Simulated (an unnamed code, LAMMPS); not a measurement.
# Local environments in aqueous NH4+ and triflate, 1.9 mol of salt per kg of water on h-BN at 400 K (164 atoms)

The cell holds 164 atoms: 32 B, 33 N, 32 O, 1 S, 1 C, 3 F and 62 H. Its edges and angles: a = 10.000 Å, b = 8.660 Å, c = 18.565 Å, α = 90.0°, β = 90.0°, γ = 90.0°. It derives from BN (2 layer(s) of h-BN, 4 x 2 rectangular cells, a = 2.5 A). 29 H2O, 1 NH4+, 1 triflate placed at random, at 1.12 g/cm³, on a fixed slab of 2 layer(s) of h-BN, 4 x 2 rectangular cells, a = 2.5 Å, filling the gap to the slab's periodic image; overlaps pushed apart, then 10 ps at 420 K with MMFF94 bonds, angles, torsions, charges and radii (Halgren, J. Comput. Chem. 17, 490 (1996)) in harmonic and 12-6 forms; SPC/E water (Berendsen, Grigera and Straatsma, J. Phys. Chem. 91, 6269 (1987)); UFF radii (Rappe et al., J. Am. Chem. Soc. 114, 10024 (1992)) and scaled formal charges on the fixed solid. Snapshot after 20 ps at 400 K and fixed volume. Regions: solid, 64 atoms (32 B and 32 N); liquid, 100 atoms (32 O, 1 S, 1 C, 3 F, 1 N and 62 H).

Method: Kohn-Sham DFT, revPBE+D4, PAW (set soft_2), plane waves (unnamed code; cutoff 420 eV, Γ point, fixed occupations), at the geometry as built.

The whole cell was solved; only parts of it are printed.

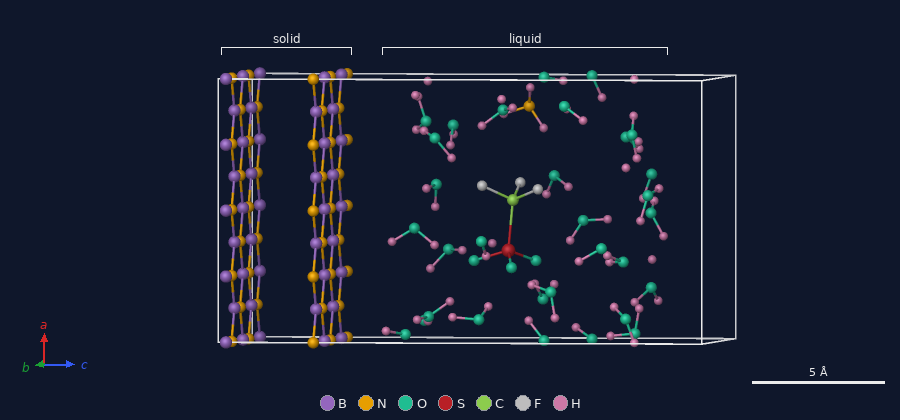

The whole cell (boron purple, nitrogen orange, oxygen teal, sulfur red, carbon green, fluorine light grey, hydrogen pink). Bonds to atoms that aren't drawn are left out. Some periodic images of atoms are drawn too.

A closer look about C69, which bears the longest force: 39 atoms, nearest first, numbered in the order of the input, with positions taken from that point.

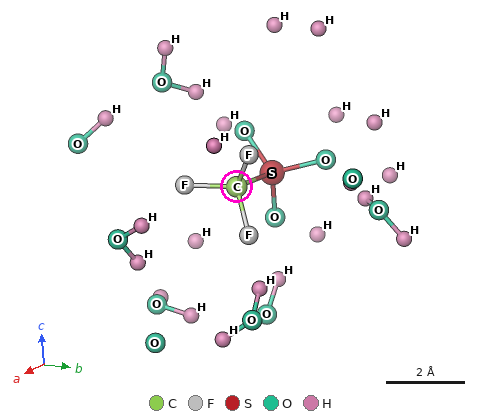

The atoms of the table, within 4.6 Å (arrows a, b, c point along x, y, z); some may hide others; the central atom is ringed.

```
atom      x      y      z  distance (Å)  bonds  intrinsic-atomic-orbital charge (e)     Fx     Fy  Fz (eV/Å)
 C69   0.00   0.00   0.00          0.00      4                                 0.60   2.81   0.35       0.53
 F70   0.64  -1.19   0.10          1.36      1                                -0.21  -1.33   0.83      -0.17
 F71   0.55   0.66  -1.08          1.38      1                                -0.26  -1.29  -0.68       0.21
 F72   0.43   0.78   1.08          1.39      1                                -0.26  -1.55  -0.96      -0.74
 S66  -1.92  -0.22  -0.21          1.94      4                                 2.21  -1.32   0.38       0.13
 O67  -2.33  -1.30   0.69          2.75      1                                -0.83   0.63   0.66       0.52
 O68  -2.54   1.07   0.11          2.76      1                                -0.87   0.63   0.22       0.78
 O65  -2.32  -0.53  -1.57          2.85      1                                -0.86   0.92  -0.97      -0.93
H113   1.63   1.65  -2.11          3.13      1                                 0.40   1.31   0.13      -1.15
H127  -1.58  -2.20   1.87          3.29      1                                 0.36   1.25  -0.71       0.79
H134  -2.07   2.57  -0.64          3.36      1                                 0.35   0.85   1.41      -0.48
 H94   2.78  -1.34  -1.39          3.38      1                                 0.38   1.04   0.22       0.96
H122  -1.73  -0.16  -3.03          3.49      1                                 0.37   0.62   0.01      -1.16
 H95   3.48  -0.61  -0.10          3.54      1                                 0.37  -0.23  -0.87      -0.72
O126  -0.84  -2.72   2.29          3.65      2                                -0.79  -0.58   0.58       0.33
 O93   3.38  -1.48  -0.60          3.74      2                                -0.82  -0.42   0.65      -0.27
O132  -1.50   3.39  -0.70          3.77      2                                -0.80  -0.29  -0.23      -0.43
H140   0.10   3.73   0.55          3.77      1                                 0.38   0.55   1.12       0.51
 H92   0.39  -1.50  -3.55          3.87      1                                 0.39  -0.59  -1.14       0.21
O120  -1.09  -0.15  -3.80          3.96      2                                -0.79  -0.60   0.16      -0.97
H101  -3.17   2.26   1.06          4.03      1                                 0.37  -0.46   0.50       1.46
H139   0.41  -3.70   1.57          4.04      1                                 0.38  -0.32  -0.62      -0.75
O111   2.39   1.88  -2.71          4.07      2                                -0.78  -0.29  -0.31      -0.04
 O90   0.52  -2.46  -3.31          4.16      2                                -0.78   0.00   0.64      -0.21
H130  -3.24  -2.59   0.45          4.17      1                                 0.37  -0.57  -1.28       0.26
H128  -0.78  -2.49   3.26          4.18      1                                 0.36  -0.30  -0.01      -0.75
H136  -1.99  -2.88  -2.38          4.23      1                                 0.39  -0.52  -0.71      -1.10
H112   2.64   1.08  -3.25          4.33      1                                 0.39  -1.03   0.27       0.84
 H80  -2.35  -0.09   3.69          4.38      1                                 0.40   0.16   1.23       0.55
O138   0.82   4.31   0.93          4.48      2                                -0.82  -0.22  -0.49      -0.06
H125  -3.99   2.02  -0.64          4.52      1                                 0.36  -0.75   1.09      -1.01
O138   0.82  -4.35   0.93          4.53      2                                -0.82  -0.22  -0.49      -0.06
 H91  -0.34  -2.96  -3.42          4.54      1                                 0.38   0.58   0.61      -0.03
H133  -1.76   3.92  -1.50          4.56      1                                 0.38   0.08  -0.96       0.73
H146  -3.87  -0.34  -2.47          4.60      1                                 0.38  -0.84   0.32      -0.98
H143  -4.58   0.05   0.61          4.62      1                                 0.37  -1.09   0.01       1.26
 H79  -2.06   1.51   3.85          4.62      1                                 0.38  -0.19  -0.38       0.27
 O84   2.96  -0.85  -3.46          4.63      2                                -0.75  -0.28  -0.54      -0.99
H119   3.51   1.91   2.35          4.64      1                                 0.39  -0.18   1.43       0.40
```

The column of bonds counts only the pairs H-N within 1.27 Å, H-O within 1.21 Å, N-B within 1.82 Å, O-S within 1.88 Å, F-C within 1.62 Å, C-S within 2.21 Å; other neighbours, such as metal atoms beside each other in a compound, aren't counted, and periodic images can show an atom twice.

Local excerpt of 34 atoms (numbers count through the whole input) about S66, the only S atom; x, y, z are measured from there.

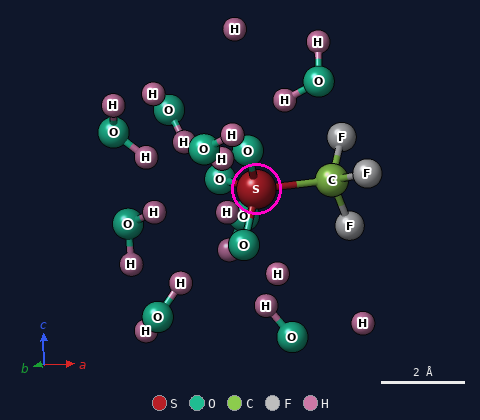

The atoms of the table, within 4.4 Å (arrows a, b, c point along x, y, z); some may hide others; the central atom is ringed.

```
atom      x      y      z  distance (Å)  bonds  intrinsic-atomic-orbital charge (e)     Fx     Fy  Fz (eV/Å)
 S66   0.00   0.00   0.00          0.00      4                                 2.21  -1.32   0.38       0.13
 O65  -0.40  -0.31  -1.36          1.45      1                                -0.86   0.92  -0.97      -0.93
 O67  -0.41  -1.07   0.89          1.46      1                                -0.83   0.63   0.66       0.52
 O68  -0.62   1.29   0.31          1.47      1                                -0.87   0.63   0.22       0.78
 C69   1.92   0.22   0.21          1.94      4                                 0.60   2.81   0.35       0.53
 F70   2.56  -0.97   0.31          2.75      1                                -0.21  -1.33   0.83      -0.17
 F71   2.47   0.88  -0.88          2.77      1                                -0.26  -1.29  -0.68       0.21
H130  -1.32  -2.37   0.66          2.79      1                                 0.37  -0.57  -1.28       0.26
H143  -2.66   0.27   0.82          2.79      1                                 0.37  -1.09   0.01       1.26
H134  -0.15   2.79  -0.44          2.83      1                                 0.35   0.85   1.41      -0.48
H122   0.19   0.06  -2.83          2.83      1                                 0.37   0.62   0.01      -1.16
 F72   2.35   1.00   1.28          2.85      1                                -0.26  -1.55  -0.96      -0.74
H127   0.34  -1.98   2.07          2.89      1                                 0.36   1.25  -0.71       0.79
H146  -1.95  -0.12  -2.26          2.99      1                                 0.38  -0.84   0.32      -0.98
H101  -1.25   2.48   1.27          3.06      1                                 0.37  -0.46   0.50       1.46
H125  -2.07   2.24  -0.44          3.09      1                                 0.36  -0.75   1.09      -1.01
H136  -0.07  -2.66  -2.17          3.43      1                                 0.39  -0.52  -0.71      -1.10
O132   0.42   3.61  -0.50          3.67      2                                -0.80  -0.29  -0.23      -0.43
O126   1.08  -2.50   2.50          3.69      2                                -0.79  -0.58   0.58       0.33
O120   0.83   0.07  -3.60          3.69      2                                -0.79  -0.60   0.16      -0.97
O141  -3.41   0.49   1.44          3.73      2                                -0.78   0.39   0.33      -0.70
O129  -1.92  -3.14   0.85          3.78      2                                -0.78   0.28   0.33       0.28
 H80  -0.43   0.14   3.90          3.92      1                                 0.40   0.16   1.23       0.55
 O99  -1.50   3.02   2.08          3.96      2                                -0.74  -0.42  -0.22      -0.30
O144  -2.53  -0.09  -3.08          3.98      2                                -0.77   0.62   0.44       0.14
O123  -2.56   3.08  -0.67          4.06      2                                -0.76   0.46  -0.93      -0.61
H142  -3.56  -0.28   2.07          4.12      1                                 0.36   0.50  -0.25      -0.66
 H92   2.31  -1.28  -3.34          4.26      1                                 0.39  -0.59  -1.14       0.21
H128   1.14  -2.27   3.47          4.30      1                                 0.36  -0.30  -0.01      -0.75
H131  -1.37  -3.92   1.17          4.31      1                                 0.38  -0.58   0.80      -0.36
H133   0.15   4.14  -1.30          4.35      1                                 0.38   0.08  -0.96       0.73
H148  -2.97  -2.26   2.25          4.36      1                                 0.38  -0.26   0.04       0.42
H145  -2.62   0.86  -3.37          4.36      1                                 0.38   0.42  -0.56       0.45
H124  -2.46   3.26  -1.65          4.41      1                                 0.38   0.02  -0.64       1.09
```

The column of bonds counts only the pairs H-N within 1.27 Å, H-O within 1.21 Å, N-B within 1.82 Å, O-S within 1.88 Å, F-C within 1.62 Å, C-S within 2.21 Å; other neighbours, such as metal atoms beside each other in a compound, aren't counted, and periodic images can show an atom twice.

The surroundings of H103, picked at random, nearest first, numbered as they follow in the input and with coordinates relative to it.

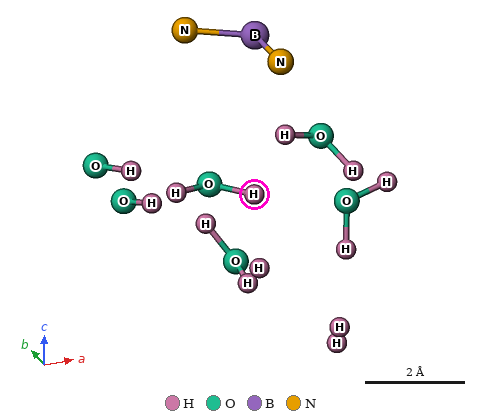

The atoms of the table, within 3.7 Å (arrows a, b, c point along x, y, z); some may hide others; the central atom is ringed.

```
atom      x      y      z  distance (Å)  bonds  intrinsic-atomic-orbital charge (e)     Fx     Fy  Fz (eV/Å)
H103   0.00   0.00   0.00          0.00      1                                 0.38  -0.63   0.74       0.28
O102  -0.71   0.70   0.04          1.00      2                                -0.81   0.54  -0.56      -0.04
H104  -1.60   0.27   0.16          1.63      1                                 0.37   0.42  -0.42      -0.01
O105   1.71  -0.79  -0.07          1.89      2                                -0.76   0.02  -0.01      -0.55
H106   1.62  -1.03  -1.04          2.18      1                                 0.37   0.77   0.11       1.36
H151   1.43   1.95   0.32          2.44      1                                 0.40   1.32   0.02      -0.56
H119   0.28   1.00  -2.42          2.63      1                                 0.39  -0.18   1.43       0.40
H107   2.67  -0.59   0.13          2.74      1                                 0.38  -0.99  -0.17      -0.62
 H98  -1.93   1.98   0.00          2.76      1                                 0.39  -0.43   1.19      -0.21
H118  -0.13   2.35  -1.59          2.84      1                                 0.39   0.60  -1.04      -1.06
 O81  -3.04  -0.44   0.48          3.11      2                                -0.75   0.31  -0.82       0.36
O117   0.40   1.99  -2.36          3.11      2                                -0.76  -0.17  -0.59       0.33
H154  -1.05  -2.98  -0.27          3.17      1                                 0.38   0.06  -1.41      -0.68
 H82  -2.79  -1.36   0.77          3.20      1                                 0.38  -0.96   1.13      -0.58
H152   2.78   1.55  -0.52          3.22      1                                 0.38  -1.14   0.79       0.82
O150   2.34   2.26   0.03          3.26      2                                -0.73  -0.51  -0.94       0.10
 B31   0.16   0.48   3.32          3.36      3                                 0.39  -0.10   0.14      -0.03
 N30   0.16  -0.96   3.32          3.46      3                                -0.39  -0.01  -0.15       0.06
H142   1.29  -1.41  -2.91          3.48      1                                 0.36   0.50  -0.25      -0.66
 N32  -1.09   1.21   3.32          3.69      3                                -0.39  -0.02  -0.11       0.17
 O96  -2.35   2.86  -0.18          3.71      2                                -0.75  -0.28  -0.73       0.25
H149   0.61  -3.27  -1.71          3.74      1                                 0.39   0.37  -0.07      -0.15
```

The column of bonds counts only the pairs H-N within 1.27 Å, H-O within 1.21 Å, N-B within 1.82 Å, O-S within 1.88 Å, F-C within 1.62 Å, C-S within 2.21 Å; other neighbours, such as metal atoms beside each other in a compound, aren't counted, and periodic images can show an atom twice.

Neighbours are counted within 1.27 Å (H-N), 1.21 Å (H-O), 1.82 Å (N-B), 1.88 Å (O-S), 1.62 Å (F-C), 2.21 Å (C-S).

Length of the force by element and coordination:

```
element  coordination  atoms  mean length of the force (eV/Å)  spread   least   most
      B           all     32                            0.176   0.061  0.0619  0.320
      C           all      1                             2.88       0    2.88   2.88
      F           all      3                             1.67   0.214    1.47   1.97
      H           all     62                             1.19   0.359   0.387   1.75
      N           all     33                            0.206   0.281  0.0952   1.77
      N             3     32                            0.157    0.05  0.0952  0.367
      N             4      1                             1.77       0    1.77   1.77
      O           all     32                            0.849   0.289   0.426   1.63
      O             1      3                             1.23   0.281    1.02   1.63
      O             2     29                            0.809   0.260   0.426   1.55
      S           all      1                             1.38       0    1.38   1.38
```

Intrinsic-atomic-orbital charges by element and coordination:

```
element  coordination  atoms  mean charge (e)  spread   least    most
      B           all     32            0.391   0.007   0.374   0.402
      C           all      1            0.597       0   0.597   0.597
      F           all      3           -0.241  0.0206  -0.256  -0.212
      H           all     62            0.377  0.0134   0.334   0.403
      N           all     33           -0.399  0.0368  -0.607  -0.388
      N             3     32           -0.393  0.0019  -0.397  -0.388
      N             4      1           -0.607       0  -0.607  -0.607
      O           all     32           -0.775  0.0395  -0.868  -0.702
      O             1      3           -0.855  0.0142  -0.868  -0.835
      O             2     29           -0.766  0.0313  -0.824  -0.702
      S           all      1             2.21       0    2.21    2.21
```

The force components of 0.54 eV/Å r.m.s. hold both thermal displacement and the mismatch between the potential that made the cell and DFT, above all in bond lengths inside molecules. The network of contacts between molecules at the start is that of the classical potential that made the cell, and needn't be the one that DFT or experiment would give. Only the Γ point is sampled, in a cell whose shortest periodic width is 9 Å.

The run (unnamed code, SCF and DOS, revPBE+D4, B32H62CSN33O32F3, 164 atoms, k-mesh 1×1×1, cutoff 420 eV) took 17 s on 4 threads of Intel Xeon 6975P-C (Granite Rapids), shared host.

[Logs are printed without paths, hosts, clocks, repeated set-up lines and the standing remarks that a program may print on its own settings, such as how far it seeks lower states.]

[Hosts, paths, dates, database ids (printed as entryN), source tags and the programs' standing remarks are cut or masked in the printed files.]

[The MMFF94 radii named for the starting cell were scaled by 0.96; in molecules described by MMFF94, hydrogen bound to N, O or S took a small fixed 12-6 site in their place.]
